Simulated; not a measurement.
# K on the Mg site in MgO: how the atoms around it move

K on the Mg site in MgO, a crystal with space group Fm3̄m: charge state +1, in a supercell of 54 atoms whose total spin moment was set to 2 μB. The atoms were relaxed with r²SCAN.

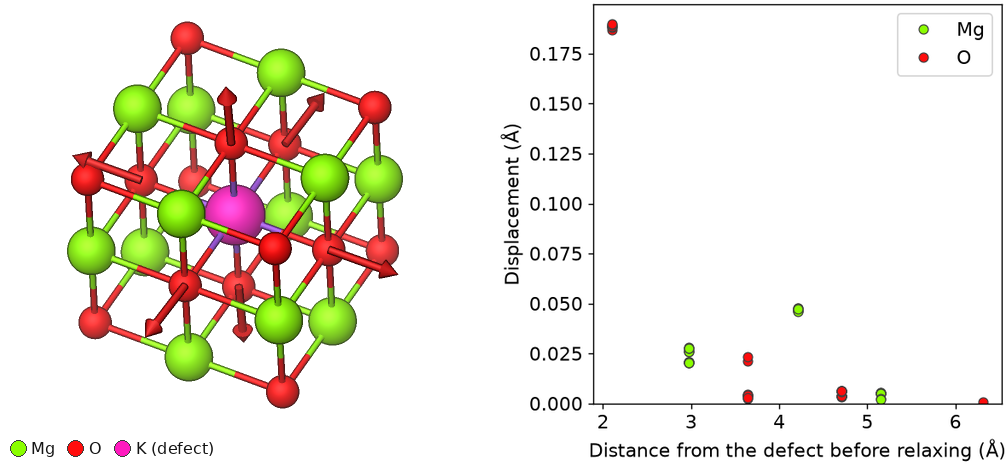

Left: the surroundings of the defect before relaxing, with arrows 8 times as long as the displacements. Right: how far each other atom moves.

The nearest neighbours of the K atom are six O. Their distance from it grows from 2.10 to 2.29 Å on average. The largest displacement of another atom is 0.19 Å; beyond 4.5 Å, half the shortest distance between a defect and its periodic image, no atom moves by more than 0.01 Å.

The run (relaxation of atoms, r2SCAN, spin-polarised, KMg26O27, 54 atoms, charge +1, k-mesh 1×1×1, cutoff 500 eV) took 3.6 min on 4 threads of Arm Neoverse V1, shared host.
